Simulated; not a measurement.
# The vacancy V_P in BP (F-43m) at charge +3, part 2 of 2

One charge state (+3) of a vacancy in BP (F-43m), run in a cell of 54 host atoms with 1 P taken out.

Plane-wave PAW DFT, r2SCAN and PBEsol; relaxation and single points of a defect supercell at fixed charge in a uniform background.

So far: The structure; Geometry, r2SCAN.

## (2) Geometry, r2SCAN (continued)

Level of this step: plane-wave PAW DFT, r2SCAN; relaxation of all atoms of a defect supercell at fixed charge in a uniform background; PAW set soft_1.

Relaxation path:

| step | energy less that of the first step (eV) | largest force component (eV/Å) |
| --- | --- | --- |
| 1 | 0.0000 | 1.9635 |
| 2 | -1.8414 | 1.0202 |
| 3 | -2.4827 | 0.5032 |
| 4 | -2.4829 | 0.3399 |
| 5 | -2.5775 | 0.0400 |
| 6 | -2.5782 | 0.0140 |

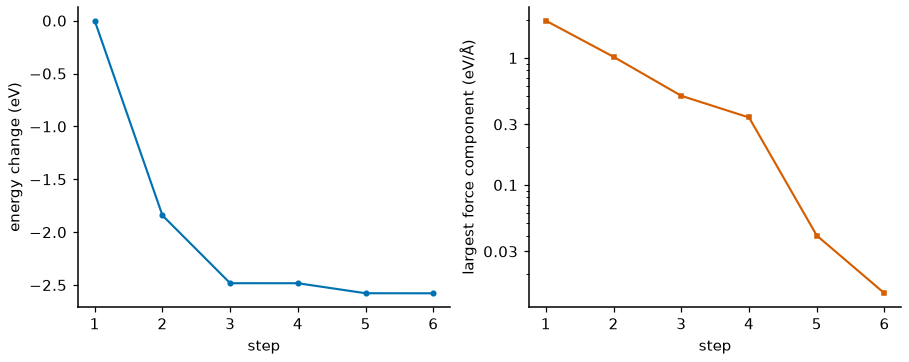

Energy and largest force along the relaxation.

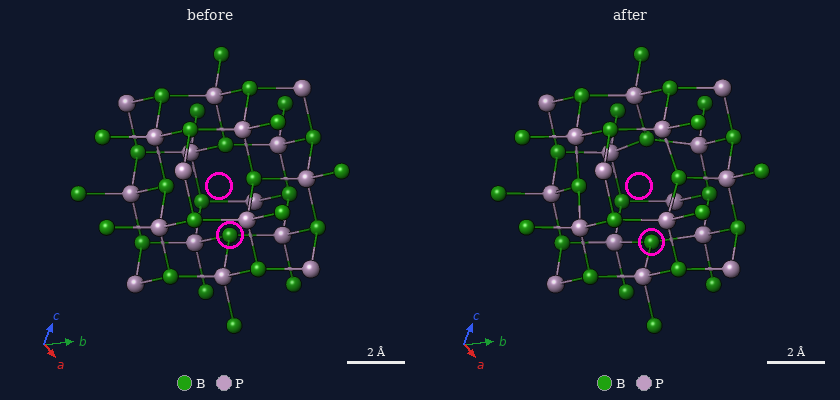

Before and after: the atoms that start within 5 Å of the centre. B32, which moves most, is ringed if it is among them. A ring with no atom in it marks the empty centre.

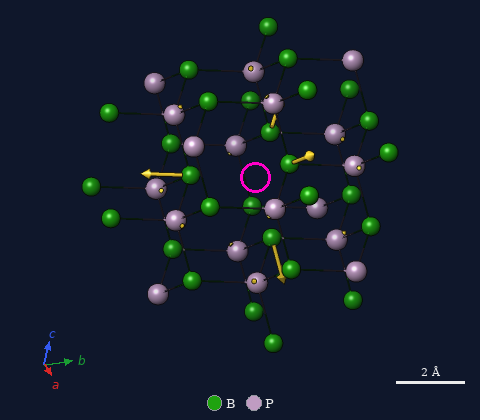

Displacements in the relaxation from the typed sites near the centre, exaggerated, the mean shift taken out; the longest in the cell stands for 0.28 Å. A ring marks the centre wherever it is empty.

The atoms that moved most (Å, from the sites as typed, ahead of the random displacement, the mean shift of all atoms taken out):

| atom | dx | dy | dz | length |
| --- | --- | --- | --- | --- |
| B32 | -0.160 | -0.160 | 0.161 | 0.278 |
| B16 | 0.161 | -0.160 | -0.160 | 0.278 |
| B28 | -0.160 | 0.161 | -0.160 | 0.278 |
| B34 | 0.151 | 0.152 | 0.151 | 0.262 |
| P25 | 0.001 | 0.027 | 0.004 | 0.027 |
| P51 | 0.004 | 0.001 | 0.027 | 0.027 |
| P6 | 0.027 | 0.004 | 0.001 | 0.027 |
| P21 | 0.001 | 0.004 | 0.027 | 0.027 |

The largest force component ends at 0.0140 eV/Å, within the tolerance of 0.02 eV/Å. The energy fell by 2.58 eV, counted from the randomly displaced start.

Neighbours of the ideal centre at the end:

| atom | distance (Å) |
| --- | --- |
| B34 | 2.227 |
| B16 | 2.235 |
| B32 | 2.243 |
| B28 | 2.246 |
| P45 | 3.201 |
| P51 | 3.203 |
| P47 | 3.206 |
| P8 | 3.206 |
| P15 | 3.207 |
| P4 | 3.208 |
| P13 | 3.208 |
| P11 | 3.209 |
| P6 | 3.212 |
| P27 | 3.214 |
| P25 | 3.215 |
| P21 | 3.217 |

## (3) Levels and charges at this geometry

This run also reports how far each state near the gap is spread, and the spin density at the nuclei.

The input, qp3_M2.point/input.yaml:

```yaml
crystal:
  checkpoint: "../qp3_M2.relax.run"
  host: checkpoint
total_charge: 3
basis:
  ecutwfc: 500
  xc_grid: 2
hamiltonian:
  xc: r2scan
  pseudopotentials: { kind: paw, paw: { folder: soft_1 } }
kpoints:
  mp_grid: { grid: [2, 2, 2], shift: [0.5, 0.5, 0.5] }
magnetization:
  spin_polarized: true
  initial_magnetization: 2
  spin_locking: { lock_magnetization: hard }
scf:
  occupations: { method: fixed }
  max_iter: 60
output:
  forces: true
  eigenvalues: true
  charged_corrections:
    epsilon: 9.31
    static_epsilon: 9.42
    defect_position: [0.25, 0.583333, 0.583333]
  eigenstates: { localisation: true }
  populations: true
  efg: {}
  band_densities: [{ bands: [v1, v1] }, { bands: [c1, c1] }]
  write_density: true
  write_potential: true
  volumetric_format: npy
  elf: true
checkpoint:
  read: "../qp3_M2.relax.run"
  write: "../qp3_M2.point.run"
  compress: false
  write_wavefunctions: false
  write_every: 100000
```

Command:

```bash
dft run input.yaml --threads 4 --pin off --max-ram 7536MiB --backend cpu --events-out ev --progress --plain --runs-dir out
```

Numbers of over 12 decimals in the logs are rounded to 6 here.

The program printed:

```text
[...]
crystal.checkpoint: the structure is that of <dir>, a `relax` run, at its step 6: its result, under r2scan at a charge of 3 e; 53 atoms read, 0 with a starting moment; crystal.structure_sha256 for this input is
[...]
Crystal: 53 atoms, lattice volume = 630.129 Å³
Basis set: ecut = 500 eV, 16049 PW (Γ), exchange–correlation on 144×144×144 points (8 copies of the dense FFT grid, shifted against one another)
Bands: 158, of which v1, the nominal top of the filled ones, is band 104 counted from 1 (103 counted from 0)
Symmetry: 1 space group operations
[...]
k-points: 4 of 8 (time reversal used)
[...]
Stability of the state it starts from, as read at its close in the collinear treatment: not read, because the mixer in use, unlike msr1, does not test its closes by its own steps (another_mixer); its run was given moments
Starting moments: Σ|m| = 2 μB on 53 of 53 sites; this step starts from the density that it was given
[...]
SCF iter   1: F=—  HF=-24012.068225 eV  |F-HF|=—  |Δ(HF+E_count)|=         —  Δρ=4.97e-7 (↑4.97e-7 ↓4.92e-7)  dr2=9.39e-9  dr2_τ=2.67e-11  dr2_m=1.40e-11  M=2.000 μB ∫|m|=2.119 μB  β_m=1.20  ethr=1.43e-11  ⟨swp⟩=3.4  Hψ=2946  notcnv=0
[...]
SCF iter   2: F=-24012.068225 eV  HF=-24012.068225 eV  |F-HF|=9.06e-10  |Δ(HF+E_count)|=   1.07e-9  Δρ=3.85e-7 (↑3.85e-7 ↓3.83e-7)  dr2=5.69e-9  dr2_τ=1.59e-11  dr2_m=1.75e-12  M=2.000 μB ∫|m|=2.119 μB  ethr=4.52e-12  ⟨swp⟩=7.5  Hψ=5530  notcnv=0
SCF 1 converged in 2 iterations: F = -24012.068225 eV  dr2 = 5.69e-9
[...]
this state was not tested for a lower state beside it, because the mixer in use, unlike msr1, does not test its closes by its own steps (another_mixer; see scf.mixing.algorithm and scf.lower_state_search)
SCF converged after 2 iterations
Magnetization: 2.0000 μB (105.0000 up, 103.0000 down)
Absolute magnetization: 2.1214 μB (∫|ρ↑−ρ↓|, with the PAW one-centre terms)
[...]
Per-site moments (μB) at R_I (Å): [(0.019211, 0.804073), (0.00912456, 0.805428), (0.018130, 0.802550), [... 50 left out ...]
Free energy (F): -24012.068225 eV
[...]
Internal energy: -24012.068225 eV  (E = F + TS)
E sigma→0 (E₀):  -24012.068225 eV
Fermi energy:    8.277264 (↑ 8.359130, ↓ 8.178375) eV
[...]
--- Forces (eV/Å), atoms counted from 1 ---
  atom   1  B     -0.00341140    -0.00388052    -0.00063946
  atom   2  P     -0.00949304     0.00156118    -0.00318803
  [... 1 atom left out ...]
  atom   4  P      0.00803899     0.00750120     0.00630874
  [... 3 atoms left out ...]
  atom   8  P      0.00985323     0.00546613     0.01167007
  [... 6 atoms left out ...]
  atom  15  P     -0.00305687     0.00753419    -0.00317334
  atom  16  B      0.00237531     0.00371714     0.00410832
  [... 11 atoms left out ...]
  atom  28  B      0.00290020     0.00181638     0.00394679
  [... 3 atoms left out ...]
  atom  32  B      0.00468224     0.00321369     0.00155455
  [... 1 atom left out ...]
  atom  34  B     -0.00687085    -0.00676983    -0.00359661
  [... 10 atoms left out ...]
  atom  45  P      0.00952237     0.00562392     0.00431540
  [... 1 atom left out ...]
  atom  47  P     -0.00624755    -0.00220482     0.01010806
  [... 3 atoms left out ...]
  atom  51  P     -0.00389733     0.00973618    -0.00953559
  [... 2 atoms left out ...]
  max |Σ_I F_I| component: 2.41e-3 eV/Å
--- PAW observables at the nuclei: V_zz in 10²¹ V/m², potentials from the cell's mean, atoms counted from 1 ---
  [... 6 lines on atoms farther from the defect left out ...]
  atom   4  P  V_zz =    +1.180032   η = 0.0952   by run symmetry: allowed
            electrostatic potential = -1494.549016 V   contact ρ = 16084.040407 e/Å³   contact ρ_s (e/Å³): all electrons -0.024517, valence -0.021480
  [... 6 lines on atoms farther from the defect left out ...]
  atom   8  P  V_zz =    +1.184228   η = 0.0915   by run symmetry: allowed
[...]
atom  15  P  V_zz =    +1.040389   η = 0.2087   by run symmetry: allowed
[...]
atom  16  B  V_zz =    +3.125869   η = 0.0264   by run symmetry: allowed
[...]
atom  28  B  V_zz =    +3.125774   η = 0.0262   by run symmetry: allowed
[...]
atom  32  B  V_zz =    +3.126161   η = 0.0263   by run symmetry: allowed
[...]
atom  34  B  V_zz =    +2.875498   η = 0.0004   by run symmetry: allowed
[...]
atom  45  P  V_zz =    +1.185389   η = 0.0937   by run symmetry: allowed
[...]
atom  47  P  V_zz =    +1.467539   η = 0.6323   by run symmetry: allowed
[...]
atom  51  P  V_zz =    +1.474132   η = 0.6317   by run symmetry: allowed
[...]
--- Charged-cell corrections in eV (Makov–Payne, q = +3.000 e, ε = 9.310 of the electrons, 9.420 with the ions) ---
[...]
E_corr1          = +2.344829  (monopole, q²α_M/2εL)
  F Makov-Payne    = n/a  (the rows are of the electrons' constant alone; dft place-levels tells what screens the charge)
[...]
--- Band table (eV; the first three rows and the last of 8) ---
[...]
[... further k-points left out ...]
--- Löwdin populations: 53 sites ---
  site symbol       q [e]    m [muB]
     0      B      3.5906     0.0301
     1      P      4.2522     0.0113
  [... 1 atom left out ...]
     3      P      4.2429     0.0065
  [... 3 atoms left out ...]
     7      P      4.2429     0.0065
  [... 6 atoms left out ...]
    14      P      4.2415     0.0009
    15      B      3.3538     0.1816
  [... 11 atoms left out ...]
    27      B      3.3538     0.1817
  [... 3 atoms left out ...]
    31      B      3.3538     0.1815
  [... 1 atom left out ...]
    33      B      3.3757     0.2607
  [... 10 atoms left out ...]
    44      P      4.2429     0.0064
  [... 1 atom left out ...]
    46      P      4.2425     0.0049
  [... 3 atoms left out ...]
    50      P      4.2424     0.0049
  [... 2 atoms left out ...]
  spilling = 0.008530 (of n_electrons = 208.000000)
--- Band densities, each state counted as filled ---
  window                                       electrons  max residual (eV)  cut levels
  bands: [v1, v1]                    1.000000 + 1.000000             1.6e-5           2
  bands: [c1, c1]                    1.000000 + 1.000000             2.1e-5           2
```

It took 58 s on 4 threads of Intel Xeon Platinum 8259CL at 2.50GHz (Skylake/Cascade Lake), shared host; peak memory 2.9 GiB; 3.5 min of CPU time.

From eigenstates.tsv, first k-point; energies on the run's zero. The participation number counts the atoms that a state is spread over, of 53; bands count from 0.

| spin | band | energy (eV) | occupation | participation | largest share on | share |
| --- | --- | --- | --- | --- | --- | --- |
| down | 97 | 7.247 | 1.00 | 36.1 | P2 | 0.06 |
| down | 98 | 7.398 | 1.00 | 45.0 | B18 | 0.03 |
| down | 99 | 7.623 | 1.00 | 47.4 | B14 | 0.04 |
| down | 100 | 7.623 | 1.00 | 47.4 | B26 | 0.03 |
| down | 101 | 7.629 | 1.00 | 45.1 | B9 | 0.04 |
| down | 102 | 8.178 | 1.00 | 10.9 | B16 | 0.15 |
| down | 103 | 8.468 | 0.00 | 45.7 | B9 | 0.04 |
| down | 104 | 8.469 | 0.00 | 45.7 | B9 | 0.04 |
| down | 105 | 10.364 | 0.00 | 8.2 | B34 | 0.32 |
| down | 106 | 10.649 | 0.00 | 20.9 | B16 | 0.16 |
| down | 107 | 10.649 | 0.00 | 20.9 | B28 | 0.15 |
| up | 99 | 7.534 | 1.00 | 46.9 | B14 | 0.03 |
| up | 100 | 7.534 | 1.00 | 47.0 | B26 | 0.03 |
| up | 101 | 7.583 | 1.00 | 45.9 | B9 | 0.04 |
| up | 102 | 7.644 | 1.00 | 12.4 | B34 | 0.15 |
| up | 103 | 8.342 | 1.00 | 45.2 | B9 | 0.04 |
| up | 104 | 8.342 | 1.00 | 45.2 | B9 | 0.04 |
| up | 105 | 9.847 | 0.00 | 6.4 | B34 | 0.37 |
| up | 106 | 10.316 | 0.00 | 9.8 | B16 | 0.24 |
| up | 107 | 10.316 | 0.00 | 9.8 | B32 | 0.27 |
| up | 108 | 10.884 | 0.00 | 49.1 | B16 | 0.04 |
| up | 109 | 10.884 | 0.00 | 49.1 | B28 | 0.04 |

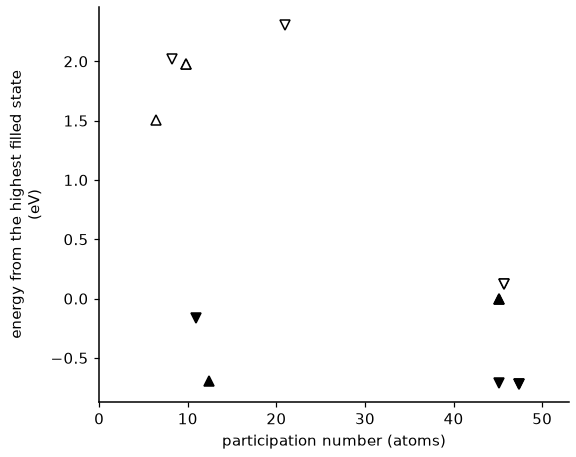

States next to the filling edge at the first k-point: energy against spread. Filled marks are occupied, open marks empty; triangles up and down are the spins.

Under r2SCAN at the first k-point of a 2×2×2 shifted mesh, the highest filled state is spin up, spread over 45 of 53 atoms, and the lowest empty one, 0.13 eV above it, is spin down, spread over 46 of 53 atoms.

Valence electrons by atom (Löwdin), nearest atoms first, with the excess over far atoms of the same element, which can also hold differences between inequivalent host sites (the log counts sites from 0):

| atom | distance from the centre (Å) | electrons | excess |
| --- | --- | --- | --- |
| B34 | 2.23 | 3.376 | -0.197 |
| B16 | 2.24 | 3.354 | -0.219 |
| B32 | 2.24 | 3.354 | -0.219 |
| B28 | 2.25 | 3.354 | -0.219 |
| P45 | 3.20 | 4.243 | -0.006 |
| P51 | 3.20 | 4.242 | -0.007 |
| P47 | 3.21 | 4.242 | -0.007 |
| P8 | 3.21 | 4.243 | -0.006 |

The largest moments in the atoms' spheres: B34 0.09, B28 0.06, B16 0.06, B32 0.06, B9 0.03, B10 0.02 μB.

Contact couplings A = (2/3) μ0 ge μB gN μN ρs / (2S h), for each element's most abundant magnetic isotope:

| atom | isotope | distance from the centre (Å) | contact spin density (e/Å³) | A (MHz) |
| --- | --- | --- | --- | --- |
| B34 | 11B | 2.23 | 0.203 | 21.6 |
| B28 | 11B | 2.25 | 0.196 | 20.8 |
| B32 | 11B | 2.24 | 0.196 | 20.8 |
| B16 | 11B | 2.24 | 0.196 | 20.8 |
| B22 | 11B | 4.94 | 0.0762 | 8.1 |
| B30 | 11B | 4.94 | 0.0761 | 8.1 |
| B52 | 11B | 4.94 | 0.0761 | 8.1 |
| P15 | 31P | 3.21 | -0.0565 | -7.6 |
| P11 | 31P | 3.21 | -0.0564 | -7.6 |
| P27 | 31P | 3.21 | -0.0564 | -7.6 |

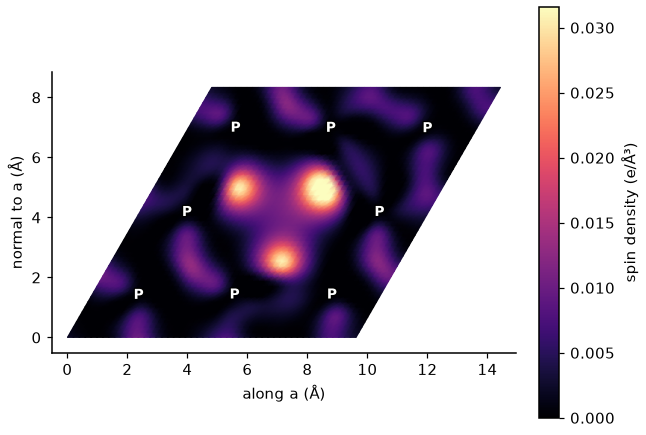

Spin density in the ac plane at fractional y = 0.583, through the centre, with atoms of P within 0.45 Å of it.

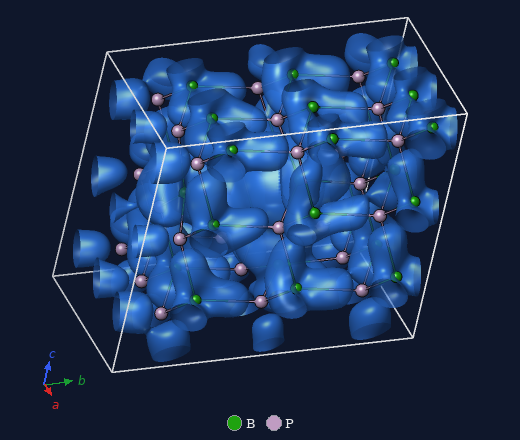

Surface of spin density = 0.0055 e/Å³, which holds about 70 % of the integral of its size.

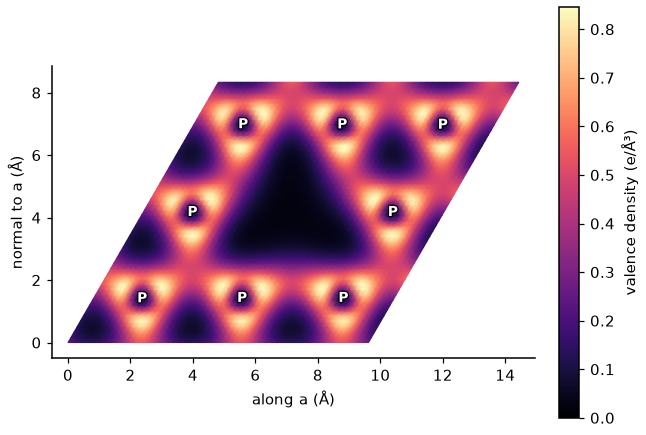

Valence density in the ac plane at fractional y = 0.583, through the centre, with atoms of P within 0.45 Å of it. It is the smooth field of the valence electrons, not physical close to the nuclei.

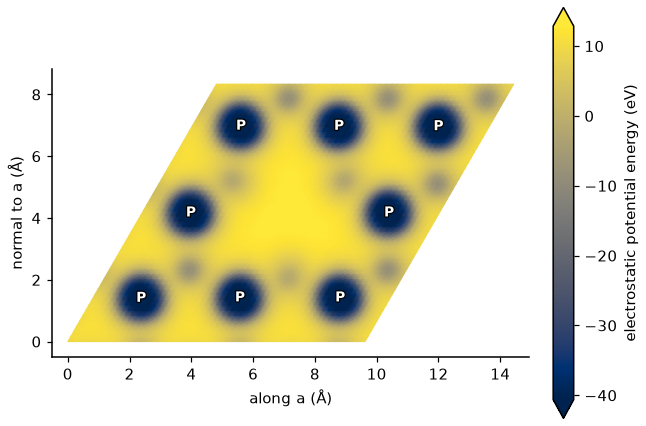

Electrostatic potential energy in the ac plane at fractional y = 0.583, through the centre, with atoms of P within 0.45 Å of it. With pseudopotentials it is smooth inside the atoms' cores, unlike the true potential.

## (4) Single point on the relaxed structure, PBEsol

PBEsol on the same structure is run to see how far the result rests on the functional, though not on the errors that semilocal functionals share.

The input, qp3_M2.pbesol/input.yaml:

```yaml
crystal:
  checkpoint: "../qp3_M2.relax.run"
  host: checkpoint
total_charge: 3
basis:
  ecutwfc: 420
  xc_grid: 2
hamiltonian:
  xc: pbesol
  pseudopotentials: { kind: paw, paw: { folder: soft_1 }, xc_functional: pbe }
kpoints:
  mp_grid: { grid: [2, 2, 2], shift: [0.5, 0.5, 0.5] }
magnetization:
  spin_polarized: true
  initial_magnetization: 2
  spin_locking: { lock_magnetization: hard }
scf:
  occupations: { method: fermi_dirac, width: 0.01 }
  max_iter: 60
output:
  forces: true
  eigenvalues: true
  charged_corrections:
    epsilon: 9.31
    static_epsilon: 9.42
    defect_position: [0.25, 0.583333, 0.583333]
checkpoint:
  write: "../qp3_M2.pbesol.run"
  compress: false
  write_wavefunctions: false
  write_every: 100000
```

The program printed:

```text
[...]
Crystal: 53 atoms, lattice volume = 630.129 Å³
Basis set: ecut = 420 eV, 12339 PW (Γ), exchange–correlation on 144×144×144 points (8 copies of the dense FFT grid, shifted against one another)
Bands: 158, of which v1, the nominal top of the filled ones, is band 104 counted from 1 (103 counted from 0)
Symmetry: 1 space group operations
[...]
k-points: 4 of 8 (time reversal used)
[...]
Starting moments: Σ|m| = 2 μB on 53 of 53 sites
[...]
SCF iter   1: F=—  HF=-23425.126134 eV  |F-HF|=—  |Δ(HF+E_count)|=         —  Δρ=4.39e-2 (↑4.39e-2 ↓4.34e-2)  dr2=5.37e1  dr2_m=3.01e-2  M=2.000 μB ∫|m|=2.000 μB  β_m=0.30  ethr=3.10e-3  ⟨swp⟩=7.0  Hψ=6445  notcnv=0  defer=151
[...]
[... 1 atom left out ...]
  atom   4  P     -0.02051415    -0.03156897    -0.02204244
  [... 3 atoms left out ...]
  atom   8  P     -0.01879145    -0.02308754    -0.02765135
  [... 6 atoms left out ...]
  atom  15  P      0.01194803    -0.04399906     0.01204308
  atom  16  B     -0.00791335     0.01654530     0.01696881
  [... 11 atoms left out ...]
  atom  28  B      0.01566292    -0.00841059     0.01666748
  [... 3 atoms left out ...]
  atom  32  B      0.01745081     0.01588701    -0.00867827
  [... 1 atom left out ...]
  atom  34  B      0.00482838     0.00479823     0.00785425
  [... 10 atoms left out ...]
  atom  45  P     -0.02968714    -0.02271439    -0.02407089
  [... 1 atom left out ...]
  atom  47  P      0.01427197     0.03206541    -0.01916590
  [... 3 atoms left out ...]
  atom  51  P      0.01664922    -0.01948694     0.02506247
  [... 2 atoms left out ...]
  max |Σ_I F_I| component: 5.99e-6 eV/Å
[...]
E_corr1          = +2.344829  (monopole, q²α_M/2εL)
[...]
--- Band table (eV; the first three rows and the last of 8) ---
[...]
[... further k-points left out ...]
[key lines of the parts left out:]
SCF converged after 10 iterations
Magnetization: 2.0000 μB (105.0000 up, 103.0000 down)
Free energy (F): -23407.296550 eV
Fermi energy:    8.283405 (↑ 8.819546, ↓ 8.064296) eV
```

It took 49 s on 4 threads; peak memory 2.4 GiB; 3 min of CPU time.

In the SCF lines HF is the Harris–Foulkes energy and dr2 the Hartree energy of the density residual, in eV; the loop may stop once dr2 is under the threshold and the program's other checks hold. Hψ counts applications of the Hamiltonian.

Under PBEsol at a 2×2×2 shifted mesh the largest force component on this structure is 0.04 eV/Å.

The largest moments in the atoms' spheres: B34 0.07, B28 0.06, B16 0.06, B32 0.06, B9 0.03, B36 0.02 μB.

From the caveats of place-levels on the r2SCAN run of this state at a 2×2×2 shifted mesh, each cut to its opening words:

- charge +3 (2 μB): it parts from the run at its places by a charge that spreads by about 1.9 Å along one vector (1.4 Å or more is wide), by its potential at epsilon 9.31, taken [...]
- charge +3 (2 μB): its alignment with the host at atomic sites is doubtful: the mean over the far sites moves by -0.1503 eV from their farther parts to their nearer, more than [...]
- charge +3 (2 μB): its moments are held at its close (magnetization.spin_locking), by a field of 0.082 eV a Bohr magneton, and its energy and levels are of the state that this [...]
- charge +3 (2 μB): flagged: stability check not made

## (5) Outcome

| Property | Result |
| --- | --- |
| charge | +3 |
| total moment | 2.00 μB, locked in the input |
| energy over the lowest state of this charge, uncorrected | 0.27 eV |
| energy gained in the first finished relaxation of this state as set up | 2.58 eV, from the randomly displaced start |
| largest displacement from the ideal sites (r2SCAN) | 0.28 Å |
| atoms nearest to the centre (r2SCAN) | B 2.23, B 2.24, B 2.24, B 2.25, P 3.20, P 3.20, P 3.21, P 3.21, P 3.21, P 3.21, P 3.21, P 3.21, P 3.21, P 3.21 Å |
| highest filled state at the first k-point | spin up, spread over 45 of 53 atoms |
| lowest empty state at the first k-point | 0.13 eV above it, spin down, spread over 46 of 53 atoms |

In words: At charge +3 the cell relaxes by 2.58 eV from its start (a figure that depends in part on that start) in its first finished relaxation; after the last one (r2SCAN) atoms stand up to 0.28 Å from the ideal sites; at the first k-point the highest filled state is spread over 45 of 53 atoms and the lowest empty one lies 0.13 eV above it. place-levels (r2SCAN) holds charge +3 at 0 μB (lowest) and 2 μB (0.08 eV over the lowest), and puts (+3/+2) at -0.03 eV (with band filling) (no change of the lowest state) above the valence top, with a gap of 1.41 eV. Another run of this charge, with another spin or start, lies 0.27 eV lower under r2SCAN at a 2×2×2 shifted mesh, so this is not the ground state. The energy fell by 2.578 eV from the randomly displaced start; against the sites as typed, B32 ends farthest off, by 0.28 Å, once the mean shift is taken out. Under r2SCAN the spin or a carrier reads as spread out; as far as it is, those hyperfine couplings shrink as the cell grows and aren't those of a centre alone. Keep in mind: r2SCAN makes the gap too small and tends to spread out bound carriers.

[Logs are printed without paths, hosts, clocks, repeated set-up lines and the standing remarks that a program may print on its own settings, such as how far it seeks lower states.]

[Hosts, paths, dates, database ids (printed as entryN), source tags and the programs' standing remarks are cut or masked in the printed files.]

[A defect's name tells the site on which it was built; relaxed atoms can leave that site.]

[For some hosts the program warned that the k-mesh of the response run may be too coarse for force constants and the static dielectric constant; such warnings are not shown here.]
